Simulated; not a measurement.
# Run report: Ru⁴⁺, atomic calculation

- system: Ru⁴⁺ (Z = 44, 40 electrons) in the configuration [Kr] 4d4 (high spin).
- method: scalar-relativistic Kohn-Sham, LDA (Slater exchange, Perdew-Zunger correlation), spin-polarised, spherical densities, finite nucleus (the in-house radial solver)

### Input
```
Z 44
configuration [Kr] 4d4 5s0 5p0 4f0 5d0
relativity scalar-relativistic
functional lda,pz
spin polarised
nucleus finite rms 4.4809 fm
c 137.035999084
```

Energies in input and log are in hartree, lengths in bohr (the nuclear radius in fm).

Launched within a batch (the task file carries these settings):
```bash
python <driver script> task.json out
```

### The program's output
```
1s      1   1.0000        -807.01943574
2s      1   1.0000        -117.74014215
2p      1   3.0000        -105.72717741
3s      1   1.0000         -22.30280919
3p      1   3.0000         -18.35661920
3d      1   5.0000         -11.98954836
4s      1   1.0000          -4.71528981
4p      1   3.0000          -3.59214691
4d      1   4.0000          -1.95974509
5s      1   0.0000          -1.47980812
5p      1   0.0000          -1.18268416
4f      1   0.0000          -0.69869845
5d      1   0.0000          -0.76652531
1s      2   1.0000        -807.01916865
2s      2   1.0000        -117.71462371
2p      2   3.0000        -105.70715836
3s      2   1.0000         -22.28479955
3p      2   3.0000         -18.33700597
3d      2   5.0000         -11.96333471
4s      2   1.0000          -4.60466972
4p      2   3.0000          -3.47723222
4d      2   0.0000          -1.84458185
5s      2   0.0000          -1.41021201
5p      2   0.0000          -1.12790627
4f      2   0.0000          -0.64155488
5d      2   0.0000          -0.73758404
Etot -4522.581217349942
Ekin 4675.573964993936
Encl -10838.344153617089
Eh 1767.4860681824516
Exc -127.29709690924015
err 2.538432372264842e-09
it 14
```

### Orbitals

| orbital | occupation | energy (eV) | ⟨r⟩ (bohr) | outer maximum (bohr) |
| --- | --- | --- | --- | --- |
| 1s up | 1 | −21960.1 | 0.03347 | 0.0217 |
| 1s down | 1 | −21960.1 | 0.03347 | 0.0217 |
| 2s up | 1 | −3203.9 | 0.1458 | 0.123 |
| 2s down | 1 | −3203.2 | 0.1458 | 0.123 |
| 2p up | 3 | −2877.0 | 0.1270 | 0.0983 |
| 2p down | 3 | −2876.4 | 0.1270 | 0.0983 |
| 3s up | 1 | −606.890 | 0.4034 | 0.362 |
| 3s down | 1 | −606.400 | 0.4033 | 0.362 |
| 3p up | 3 | −499.509 | 0.4035 | 0.355 |
| 3p down | 3 | −498.975 | 0.4033 | 0.355 |
| 3d up | 5 | −326.252 | 0.3842 | 0.300 |
| 3d down | 5 | −325.539 | 0.3840 | 0.301 |
| 4s up | 1 | −128.310 | 1.004 | 0.909 |
| 4s down | 1 | −125.299 | 1.001 | 0.907 |
| 4p up | 3 | −97.747 | 1.095 | 0.973 |
| 4p down | 3 | −94.620 | 1.093 | 0.969 |
| 4d up | 4 | −53.327 | 1.366 | 1.15 |
| 4d down | 0 | −50.194 | 1.376 | 1.14 |
| 5s up | 0 | −40.268 | 2.322 | 2.16 |
| 5s down | 0 | −38.374 | 2.376 | 2.20 |
| 5p up | 0 | −32.182 | 2.624 | 2.44 |
| 5p down | 0 | −30.692 | 2.701 | 2.49 |
| 5d up | 0 | −20.858 | 3.429 | 3.20 |
| 5d down | 0 | −20.071 | 3.557 | 3.32 |
| 4f up | 0 | −19.013 | 2.708 | 2.28 |
| 4f down | 0 | −17.458 | 3.004 | 2.58 |

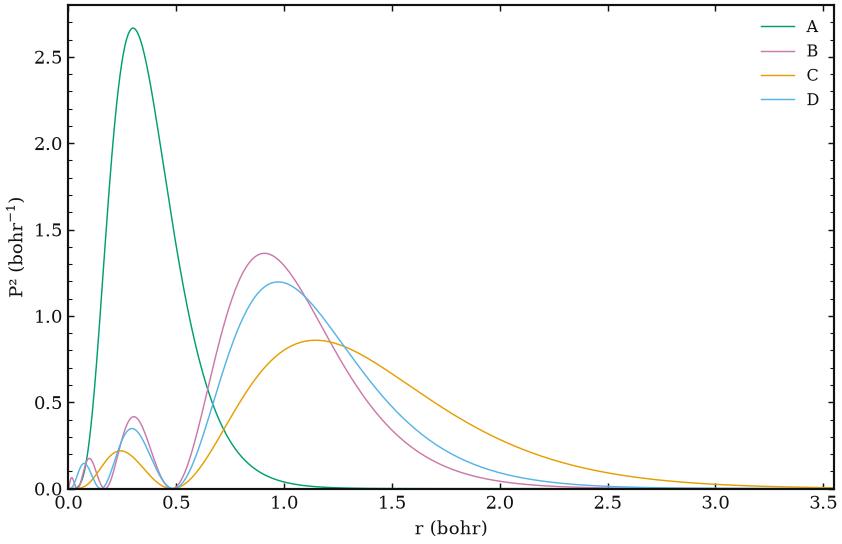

**Figure 1.** The radial probability densities P² of 4s up, 4d up, 3d up and 4p up. A is 3d up; B is 4s up; C is 4d up; D is 4p up. 3d up: outer maximum at 0.300 bohr, ⟨r⟩ = 0.384 bohr, 0 nodes, eigenvalue −326.3 eV; 4s up: outer maximum at 0.909 bohr, ⟨r⟩ = 1.00 bohr, 3 nodes, eigenvalue −128.3 eV; 4p up: outer maximum at 0.973 bohr, ⟨r⟩ = 1.09 bohr, 2 nodes, eigenvalue −97.7 eV; 4d up: outer maximum at 1.15 bohr, ⟨r⟩ = 1.37 bohr, 1 node, eigenvalue −53.3 eV.

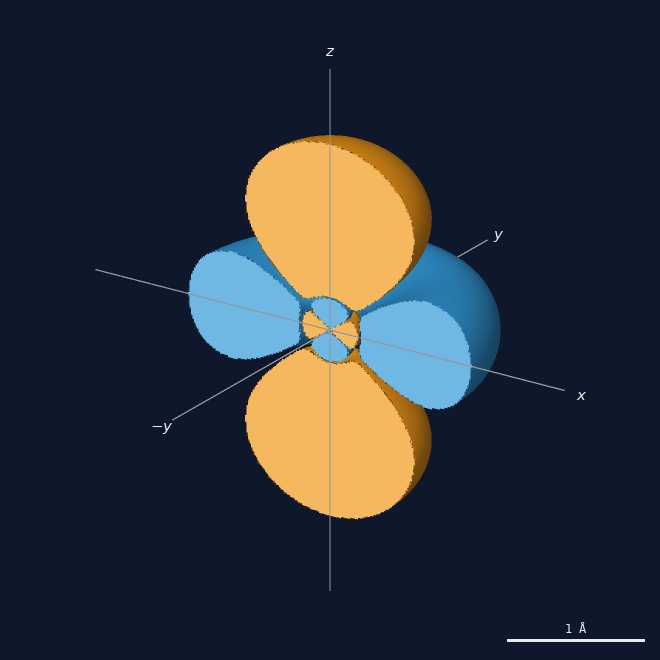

**Figure 2.** The 4d(z²) orbital of up spin. The surface of constant |ψ| that holds about 95 % of the electron is drawn, orange where ψ is positive and blue where it is negative, with the half in front of the xz plane cut away and the cut face painted. The radial function comes from the spherical calculation and is multiplied by a real spherical harmonic; the overall sign is chosen so that the largest lobe of P(r) is positive; at the scalar-relativistic level it is the large component. It has two nodal cones about z and 1 radial node, at r = 0.481 bohr. The outermost maximum of P² lies at 1.15 bohr, ⟨r⟩ = 1.37 bohr, 90 % of the charge lies within 2.08 bohr, and the eigenvalue is −53.3 eV, with 4 electrons in the shell for this spin.

### Results in brief

- outcome: converged
- total energy: −4522.5812 hartree
- kinetic energy: 4675.5740 hartree
- electron–nucleus energy: −10838.3442 hartree
- Hartree energy: 1767.4861 hartree
- exchange–correlation energy: −127.297097 hartree
- radius at density 0.001 e/bohr³: 2.99 bohr
- SCF iterations: 14
- hardware: 1 CPU thread, shared host

Run time: the run behind this took 0.21 s of wall time on one thread (processor not recorded).
